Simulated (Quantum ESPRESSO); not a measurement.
**Band-structure run of Sb (part 1 of 2)**

Sb (R-3m, 2 atoms in the cell), computed with Kohn-Sham DFT of a periodic cell, PW91, SSSP 1.3 efficiency PBE, no spin polarisation (Quantum ESPRESSO 7.5).

The structure derives from an entry of the Crystallography Open Database.

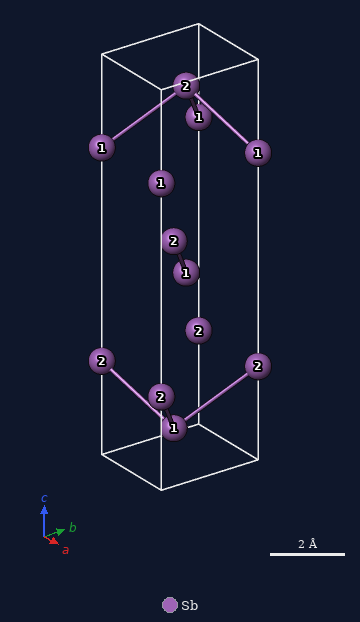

*The structure (ball-and-stick view of the cell 3 times as large as that of the calculation, set on its symmetry axes, seen slightly off an axis; atoms are numbered from 1 in the order of the input).*

Near neighbours in the crystal (not all of them lie inside the picture): Sb has 3 Sb at 2.91 Å.

## Input file
```
&CONTROL
  calculation = 'scf'
  prefix = 'pwscf'
  outdir = './tmp'
  pseudo_dir = './pseudo'
  tprnfor = .true.
  tstress = .true.
  disk_io = 'low'
/
&SYSTEM
  ibrav = 0
  nat = 2
  ntyp = 1
  ecutwfc = 55
  ecutrho = 440
  nbnd = 22
  input_dft = 'pw91'
  occupations = 'fixed'
/
&ELECTRONS
  conv_thr = 4d-10
  electron_maxstep = 120
  mixing_beta = 0.5
/
ATOMIC_SPECIES
Sb   121.7600 sb_pbe_v1.4.uspp.F.UPF
CELL_PARAMETERS angstrom
   2.1542000000    1.2437279499    3.7580000000
  -2.1542000000    1.2437279499    3.7580000000
   0.0000000000   -2.4874558998    3.7580000000
ATOMIC_POSITIONS crystal
Sb     0.7665100000    0.7665100000    0.7665100000
Sb     0.2334900000    0.2334900000    0.2334900000
K_POINTS automatic
8 8 8 0 0 0
```

## File bands.in
```
&CONTROL
  calculation = 'bands'
  prefix = 'pwscf'
  outdir = './tmp'
  pseudo_dir = './pseudo'
  disk_io = 'low'
  verbosity = 'high'
/
&SYSTEM
  ibrav = 0
  nat = 2
  ntyp = 1
  ecutwfc = 55
  ecutrho = 440
  nbnd = 22
  input_dft = 'pw91'
  occupations = 'fixed'
/
&ELECTRONS
  conv_thr = 1d-08
  electron_maxstep = 120
  mixing_beta = 0.5
  diago_full_acc = .true.
/
ATOMIC_SPECIES
Sb   121.7600 sb_pbe_v1.4.uspp.F.UPF
CELL_PARAMETERS angstrom
   2.1542000000    1.2437279499    3.7580000000
  -2.1542000000    1.2437279499    3.7580000000
   0.0000000000   -2.4874558998    3.7580000000
ATOMIC_POSITIONS crystal
Sb     0.7665100000    0.7665100000    0.7665100000
Sb     0.2334900000    0.2334900000    0.2334900000
K_POINTS crystal
60
 0.0000000000  0.0000000000  0.0000000000 1
 0.0625000000  0.0000000000  0.0000000000 1
 0.1250000000  0.0000000000  0.0000000000 1
 0.1875000000  0.0000000000  0.0000000000 1
 0.2500000000  0.0000000000  0.0000000000 1
 0.3125000000  0.0000000000  0.0000000000 1
 0.3750000000  0.0000000000  0.0000000000 1
 0.4375000000  0.0000000000  0.0000000000 1
 0.5000000000  0.0000000000  0.0000000000 1
 0.5000000000  0.0399478940 -0.0399478940 1
 0.5000000000  0.0798957881 -0.0798957881 1
 0.5000000000  0.1198436821 -0.1198436821 1
 0.5000000000  0.1597915762 -0.1597915762 1
 0.5000000000  0.1997394702 -0.1997394702 1
 0.5000000000  0.2396873643 -0.2396873643 1
 0.7603126357  0.5000000000  0.2396873643 1
 0.7169271964  0.5000000000  0.2830728036 1
 0.6735417571  0.5000000000  0.3264582429 1
 0.6301563179  0.5000000000  0.3698436821 1
 0.5867708786  0.5000000000  0.4132291214 1
 0.5433854393  0.5000000000  0.4566145607 1
 0.5000000000  0.5000000000  0.5000000000 1
 0.4285714286  0.4285714286  0.4285714286 1
 0.3571428571  0.3571428571  0.3571428571 1
 0.2857142857  0.2857142857  0.2857142857 1
 0.2142857143  0.2142857143  0.2142857143 1
 0.1428571429  0.1428571429  0.1428571429 1
 0.0714285714  0.0714285714  0.0714285714 1
 0.0000000000  0.0000000000  0.0000000000 1
 0.0369843682  0.0000000000 -0.0369843682 1
 0.0739687364  0.0000000000 -0.0739687364 1
 0.1109531046  0.0000000000 -0.1109531046 1
 0.1479374729  0.0000000000 -0.1479374729 1
 0.1849218411  0.0000000000 -0.1849218411 1
 0.2219062093  0.0000000000 -0.2219062093 1
 0.2588905775  0.0000000000 -0.2588905775 1
 0.2958749457  0.0000000000 -0.2958749457 1
 0.3328593139  0.0000000000 -0.3328593139 1
 0.3698436821  0.0000000000 -0.3698436821 1
 0.6301563179  0.3698436821  0.0000000000 1
 0.5867708786  0.4132291214  0.0000000000 1
 0.5433854393  0.4566145607  0.0000000000 1
 0.5000000000  0.5000000000  0.0000000000 1
 0.5433854393  0.5433854393  0.0798957881 1
 0.5867708786  0.5867708786  0.1597915762 1
 0.6301563179  0.6301563179  0.2396873643 1
 0.6115625582  0.6115625582  0.2768748837 1
 0.5929687985  0.5929687985  0.3140624031 1
 0.5743750388  0.5743750388  0.3512499225 1
 0.5557812791  0.5557812791  0.3884374418 1
 0.5371875194  0.5371875194  0.4256249612 1
 0.5185937597  0.5185937597  0.4628124806 1
 0.5000000000  0.5000000000  0.5000000000 1
 0.5000000000  0.0000000000  0.0000000000 1
 0.5433854393  0.0616406137  0.0616406137 1
 0.5867708786  0.1232812274  0.1232812274 1
 0.6301563179  0.1849218411  0.1849218411 1
 0.6735417571  0.2465624548  0.2465624548 1
 0.7169271964  0.3082030685  0.3082030685 1
 0.7603126357  0.3698436821  0.3698436821 1
```

Hardware: 1 thread of Arm Neoverse V2, 24 GiB of memory available, shared host.

Launch command:
```bash
OMP_NUM_THREADS=1 pw.x -in pw.in > pw.out
OMP_NUM_THREADS=1 pw.x -in bands.in > bands.out
```

## Output
```
This program is part of the open-source Quantum ESPRESSO suite
     for quantum simulation of materials; please cite
         "P. Giannozzi et al., J. Phys.:Condens. Matter 21 395502 (2009);
         "P. Giannozzi et al., J. Phys.:Condens. Matter 29 465901 (2017);
         "P. Giannozzi et al., J. Chem. Phys. 152 154105 (2020);
          URL
     in publications or presentations arising from this work. More details at

     IMPORTANT: XC functional enforced from input :
     Exchange-correlation= PW91
                           (   1   4   2   2   0   0   0)
     Any further DFT definition will be discarded
     Please, verify this is what you really want

     Message from routine setup:
     using ibrav=0 with symmetry is DISCOURAGED, use correct ibrav instead

     G-vector sticks info
     --------------------
     sticks:   dense  smooth     PW     G-vecs:    dense   smooth      PW
     Sum        2135    1069    329                63527    22455    3859

     Using Slab Decomposition

     bravais-lattice index     =            0
     lattice parameter (alat)  =       8.5164  a.u.
     unit-cell volume          =     407.6768 (a.u.)^3
     number of atoms/cell      =            2
     number of atomic types    =            1
     number of electrons       =        30.00
     number of Kohn-Sham states=           22
     kinetic-energy cutoff     =      55.0000  Ry
     charge density cutoff     =     440.0000  Ry
     scf convergence threshold =      4.0E-10
     mixing beta               =       0.5000
     number of iterations used =            8  plain     mixing
     Exchange-correlation= PW91
                           (   1   4   2   2   0   0   0)

     celldm(1)=   8.516357  celldm(2)=   0.000000  celldm(3)=   0.000000
     celldm(4)=   0.000000  celldm(5)=   0.000000  celldm(6)=   0.000000

     crystal axes: (cart. coord. in units of alat)
               a(1) = (   0.478003   0.275975   0.833877 )
               a(2) = (  -0.478003   0.275975   0.833877 )
               a(3) = (   0.000000  -0.551951   0.833877 )

     reciprocal axes: (cart. coord. in units 2 pi/alat)
               b(1) = (  1.046018  0.603918  0.399739 )
               b(2) = ( -1.046018  0.603918  0.399739 )
               b(3) = (  0.000000 -1.207837  0.399739 )

     PseudoPot. # 1 for Sb read from file:
     sb_pbe_v1.4.uspp.F.UPF
     Pseudo is Ultrasoft + core correction, Zval = 15.0
     Generated by new atomic code, or converted to UPF format
     Using radial grid of  891 points,  6 beta functions with:
                l(1) =   0
                l(2) =   0
                l(3) =   1
                l(4) =   1
                l(5) =   2
                l(6) =   2
     Q(r) pseudized with  8 coefficients,  rinner =    1.350   1.350   1.350
                                                       1.350   1.350

     atomic species   valence    mass     pseudopotential
     Sb               15.00   121.76000     Sb( 1.00)

     12 Sym. Ops., with inversion, found

   Cartesian axes

     site n.     atom                  positions (alat units)
         1        Sb     tau(   1) = (   0.0000000   0.0000000   1.9175243  )
         2        Sb     tau(   2) = (   0.0000000  -0.0000000   0.5841056  )

     number of k points=    65
                       cart. coord. in units 2pi/alat
        k(    1) = (   0.0000000   0.0000000   0.0000000), wk =   0.0039062
        k(    2) = (   0.0000000  -0.1509796   0.0499674), wk =   0.0234375
        k(    3) = (   0.0000000  -0.3019592   0.0999348), wk =   0.0234375
        k(    4) = (   0.0000000  -0.4529389   0.1499023), wk =   0.0234375
        k(    5) = (   0.0000000   0.6039185  -0.1998697), wk =   0.0117188
        k(    6) = (  -0.1307522  -0.0754898   0.0999348), wk =   0.0234375
        k(    7) = (  -0.1307522  -0.2264694   0.1499023), wk =   0.0468750
        k(    8) = (  -0.1307522  -0.3774491   0.1998697), wk =   0.0468750
        k(    9) = (  -0.1307522   0.6794083  -0.1499023), wk =   0.0468750
        k(   10) = (  -0.1307522   0.5284287  -0.0999348), wk =   0.0468750
        k(   11) = (  -0.1307522   0.3774491  -0.0499674), wk =   0.0468750
        k(   12) = (  -0.1307522   0.2264694   0.0000000), wk =   0.0234375
        k(   13) = (  -0.2615044  -0.1509796   0.1998697), wk =   0.0234375
        k(   14) = (  -0.2615044  -0.3019592   0.2498371), wk =   0.0468750
        k(   15) = (  -0.2615044   0.7548981  -0.0999348), wk =   0.0468750
        k(   16) = (  -0.2615044   0.6039185  -0.0499674), wk =   0.0468750
        k(   17) = (  -0.2615044   0.4529389   0.0000000), wk =   0.0234375
        k(   18) = (  -0.3922566  -0.2264694   0.2998045), wk =   0.0234375
        k(   19) = (  -0.3922566   0.8303879  -0.0499674), wk =   0.0468750
        k(   20) = (  -0.3922566   0.6794083   0.0000000), wk =   0.0234375
        k(   21) = (   0.5230088   0.3019592  -0.3997394), wk =   0.0117188
        k(   22) = (   0.0000000   0.0000000   0.1499023), wk =   0.0078125
        k(   23) = (   0.0000000  -0.1509796   0.1998697), wk =   0.0234375
        k(   24) = (   0.0000000  -0.3019592   0.2498371), wk =   0.0234375
        k(   25) = (   0.0000000   0.7548981  -0.0999348), wk =   0.0234375
        k(   26) = (   0.0000000   0.6039185  -0.0499674), wk =   0.0234375
        k(   27) = (   0.0000000   0.4529389   0.0000000), wk =   0.0234375
        k(   28) = (   0.0000000   0.3019592   0.0499674), wk =   0.0234375
        k(   29) = (  -0.1307522  -0.0754898   0.2498371), wk =   0.0234375
        k(   30) = (  -0.1307522  -0.2264694   0.2998045), wk =   0.0468750
        k(   31) = (  -0.1307522   0.8303879  -0.0499674), wk =   0.0468750
        k(   32) = (  -0.1307522   0.6794083   0.0000000), wk =   0.0468750
        k(   33) = (  -0.1307522   0.5284287   0.0499674), wk =   0.0468750
        k(   34) = (  -0.1307522   0.3774491   0.0999348), wk =   0.0468750
        k(   35) = (  -0.2615044  -0.1509796   0.3497720), wk =   0.0234375
        k(   36) = (  -0.2615044   0.9058777   0.0000000), wk =   0.0468750
        k(   37) = (  -0.2615044   0.7548981   0.0499674), wk =   0.0468750
        k(   38) = (  -0.2615044   0.6039185   0.0999348), wk =   0.0468750
        k(   39) = (  -0.2615044   0.4529389   0.1499023), wk =   0.0468750
        k(   40) = (   0.6537609   0.3774491  -0.3497720), wk =   0.0234375
        k(   41) = (   0.6537609   0.2264694  -0.2998045), wk =   0.0468750
        k(   42) = (   0.6537609   0.0754898  -0.2498371), wk =   0.0468750
        k(   43) = (   0.6537609  -0.0754898  -0.1998697), wk =   0.0234375
        k(   44) = (   0.5230088   0.3019592  -0.2498371), wk =   0.0234375
        k(   45) = (   0.5230088   0.1509796  -0.1998697), wk =   0.0468750
        k(   46) = (   0.3922566   0.2264694  -0.1499023), wk =   0.0234375
        k(   47) = (   0.0000000   0.0000000   0.2998045), wk =   0.0078125
        k(   48) = (   0.0000000  -0.1509796   0.3497720), wk =   0.0234375
        k(   49) = (   0.0000000   0.9058777   0.0000000), wk =   0.0234375
        k(   50) = (   0.0000000   0.7548981   0.0499674), wk =   0.0234375
        k(   51) = (   0.0000000   0.6039185   0.0999348), wk =   0.0234375
        k(   52) = (  -0.1307522  -0.0754898   0.3997394), wk =   0.0234375
        k(   53) = (  -0.1307522   0.9813675   0.0499674), wk =   0.0468750
        k(   54) = (  -0.1307522   0.8303879   0.0999348), wk =   0.0468750
        k(   55) = (  -0.1307522   0.6794083   0.1499023), wk =   0.0468750
        k(   56) = (   0.7845131   0.4529389  -0.2998045), wk =   0.0234375
        k(   57) = (   0.7845131   0.3019592  -0.2498371), wk =   0.0468750
        k(   58) = (   0.7845131   0.1509796  -0.1998697), wk =   0.0234375
        k(   59) = (   0.6537609   0.3774491  -0.1998697), wk =   0.0234375
        k(   60) = (   0.0000000   0.0000000   0.4497068), wk =   0.0078125
        k(   61) = (   0.0000000   1.0568574   0.0999348), wk =   0.0234375
        k(   62) = (   0.0000000   0.9058777   0.1499023), wk =   0.0234375
        k(   63) = (   0.9152653   0.5284287  -0.2498371), wk =   0.0234375
        k(   64) = (   0.9152653   0.3774491  -0.1998697), wk =   0.0234375
        k(   65) = (   0.0000000   0.0000000  -0.5996091), wk =   0.0039062

     Dense  grid:    63527 G-vectors     FFT dimensions: (  60,  60,  60)

     Smooth grid:    22455 G-vectors     FFT dimensions: (  45,  45,  45)

     Initial potential from superposition of free atoms

     starting charge      28.0000, renormalised to      30.0000
     Starting wfcs are   18 randomized atomic wfcs +    4 random wfcs

     Self-consistent Calculation

     iteration #  1     ecut=    55.00 Ry     beta= 0.50
     Davidson diagonalization with overlap
     ethr =  1.00E-02,  avg # of iterations =  6.4

     total energy              =    -369.82881466 Ry
     estimated scf accuracy    <       2.02603729 Ry

     iteration #  2     ecut=    55.00 Ry     beta= 0.50
     Davidson diagonalization with overlap
     ethr =  6.75E-03,  avg # of iterations =  2.0

     total energy              =    -370.24649776 Ry
     estimated scf accuracy    <       0.02049184 Ry

     iteration #  3     ecut=    55.00 Ry     beta= 0.50
     Davidson diagonalization with overlap
     ethr =  6.83E-05,  avg # of iterations =  3.5

     total energy              =    -370.24823853 Ry
     estimated scf accuracy    <       0.00271898 Ry

     iteration #  4     ecut=    55.00 Ry     beta= 0.50
     Davidson diagonalization with overlap
     ethr =  9.06E-06,  avg # of iterations =  3.2

     total energy              =    -370.24835321 Ry
     estimated scf accuracy    <       0.00012657 Ry

     iteration #  5     ecut=    55.00 Ry     beta= 0.50
     Davidson diagonalization with overlap
     ethr =  4.22E-07,  avg # of iterations =  2.8

     total energy              =    -370.24836624 Ry
     estimated scf accuracy    <       0.00000565 Ry

     iteration #  6     ecut=    55.00 Ry     beta= 0.50
     Davidson diagonalization with overlap
     ethr =  1.88E-08,  avg # of iterations =  2.0

     total energy              =    -370.24836680 Ry
     estimated scf accuracy    <       0.00000008 Ry

     iteration #  7     ecut=    55.00 Ry     beta= 0.50
     Davidson diagonalization with overlap
     ethr =  2.72E-10,  avg # of iterations =  2.8

     total energy              =    -370.24836684 Ry
     estimated scf accuracy    <          4.8E-09 Ry

     iteration #  8     ecut=    55.00 Ry     beta= 0.50
     Davidson diagonalization with overlap
     ethr =  1.61E-11,  avg # of iterations =  2.0

     End of self-consistent calculation

          k = 0.0000 0.0000 0.0000 (  2789 PWs)   bands (ev):

   -19.3044 -19.3044 -19.2164 -19.2164 -19.1918 -19.1035 -19.1035 -19.0975
   -19.0230 -19.0230  -2.5563   5.3002   8.1130   8.3811   8.3811  12.2737
    12.8806  12.8806  15.3737  15.3737  15.5012  16.9026

          k = 0.0000-0.1510 0.0500 (  2800 PWs)   bands (ev):

   -19.2983 -19.2955 -19.2134 -19.2113 -19.1880 -19.1076 -19.1064 -19.1013
   -19.0319 -19.0295  -2.3842   4.5884   8.1545   8.3417   8.6421  12.1573
    12.4414  12.4795  14.8381  15.2803  15.4834  18.0507

          k = 0.0000-0.3020 0.0999 (  2807 PWs)   bands (ev):

   -19.2820 -19.2704 -19.2060 -19.1971 -19.1768 -19.1191 -19.1187 -19.1085
   -19.0557 -19.0469  -1.8730   3.1456   8.1743   8.2730   9.0849  11.4405
    11.5595  11.6407  15.1876  15.8125  16.3545  20.2972

          k = 0.0000-0.4529 0.1499 (  2801 PWs)   bands (ev):

   -19.2627 -19.2344 -19.1981 -19.1773 -19.1614 -19.1404 -19.1359 -19.1165
   -19.0850 -19.0678  -1.0463   1.6178   8.2434   8.2720   9.4643  10.6002
    10.7172  10.9432  16.4010  17.3637  17.9044  20.3686

          k = 0.0000 0.6039-0.1999 (  2792 PWs)   bands (ev):

   -19.2532 -19.2071 -19.1935 -19.1708 -19.1601 -19.1514 -19.1376 -19.1270
   -19.0996 -19.0783  -0.2020   0.5213   8.2444   8.3538   9.8775   9.9796
    10.3721  10.6773  17.8640  18.6087  19.4522  19.5208

          k =-0.1308-0.0755 0.0999 (  2805 PWs)   bands (ev):

   -19.3035 -19.2870 -19.2148 -19.2090 -19.1868 -19.1096 -19.1073 -19.0999
   -19.0415 -19.0235  -2.3381   4.5010   7.7535   8.0031   9.4223  11.2322
    12.5553  13.1950  14.7069  15.6590  16.0203  17.5419

          k =-0.1308-0.2265 0.1499 (  2803 PWs)   bands (ev):

   -19.2953 -19.2657 -19.2096 -19.2000 -19.1781 -19.1207 -19.1125 -19.1048
   -19.0630 -19.0317  -1.9533   3.5341   7.4391   7.7898   9.4470  10.9436
    12.5740  12.9325  14.2699  16.3862  16.7731  18.6352

          k =-0.1308-0.3774 0.1999 (  2808 PWs)   bands (ev):

   -19.2768 -19.2379 -19.1975 -19.1900 -19.1630 -19.1392 -19.1208 -19.1158
   -19.0870 -19.0513  -1.2461   2.1635   7.3248   7.6717   8.8295  11.3463
    11.9851  12.2983  14.9331  17.3882  18.2843  20.0975

          k =-0.1308 0.6794-0.1499 (  2804 PWs)   bands (ev):

   -19.2621 -19.2084 -19.1911 -19.1755 -19.1602 -19.1467 -19.1436 -19.1194
   -19.1028 -19.0685  -0.2965   0.8378   7.1223   7.8496   8.6864  11.1178
    11.2629  12.2630  16.6538  18.1459  19.0204  19.4528

          k =-0.1308 0.5284-0.0999 (  2808 PWs)   bands (ev):

   -19.2670 -19.2034 -19.1942 -19.1754 -19.1640 -19.1481 -19.1406 -19.1203
   -19.1019 -19.0636  -0.5561   1.1493   6.9289   8.3545   8.9655  10.5444
    10.8767  12.7256  16.2988  17.3997  18.9473  20.4849

          k =-0.1308 0.3774-0.0500 (  2805 PWs)   bands (ev):

   -19.2831 -19.2396 -19.2019 -19.1903 -19.1627 -19.1406 -19.1213 -19.1127
   -19.0819 -19.0458  -1.4657   2.5131   7.0205   8.8162   9.2126  10.5377
    10.8362  13.1666  14.9941  16.1089  18.4492  19.2281

          k =-0.1308 0.2265 0.0000 (  2793 PWs)   bands (ev):

   -19.2957 -19.2736 -19.2097 -19.2032 -19.1797 -19.1198 -19.1084 -19.1064
   -19.0534 -19.0321  -2.0899   3.7971   7.5098   8.6677   9.0370  11.3448
    11.4548  13.1096  14.4685  15.6354  16.6372  17.8716

          k =-0.2615-0.1510 0.1999 (  2810 PWs)   bands (ev):
```

Run time: the PW91 band structure behind this (2 atoms in its input) took 1.8 min on one thread of Arm Neoverse V2. The machine was shared with other jobs.
